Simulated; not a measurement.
# How the atoms sit in TiFe₂O₄

TiFe₂O₄ (space group Fd3̄m, No. 227), with a = 8.394 Å. Cell and atoms were relaxed with PBEsol.

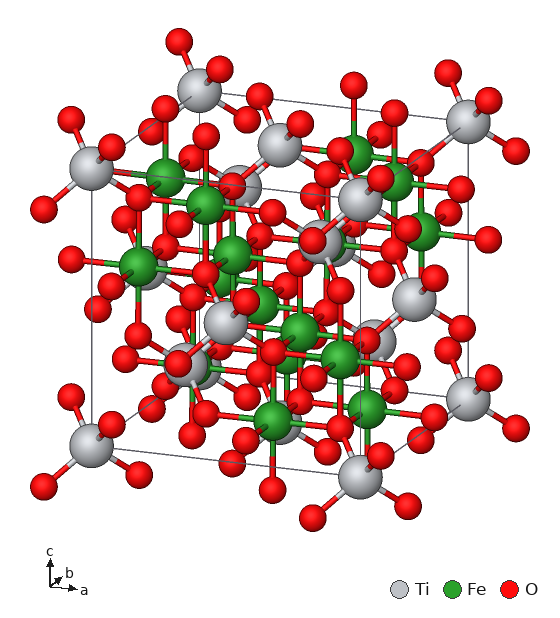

Thin lines mark the conventional cell. Atoms beyond the cell are drawn where they complete the neighbours of those inside.

## Exercises

1. How many O atoms surround each Ti, and how are they arranged?
2. By how many O atoms is Fe surrounded, and in which shape?
3. And seen from O: to which atoms is it bound?

## Answers

1. Four O, at the corners of a regular tetrahedron, 1.84 Å away.
2. Six O, at the corners of a regular octahedron, 2.09 Å away.
3. To three Fe and one Ti.

Measured cost: 1.7 min on 4 threads of Arm Neoverse V1, shared host (cell relaxation, PBEsol, spin-polarised, TiFe2O4, 14 atoms, k-mesh 6×6×6, cutoff 420 eV).
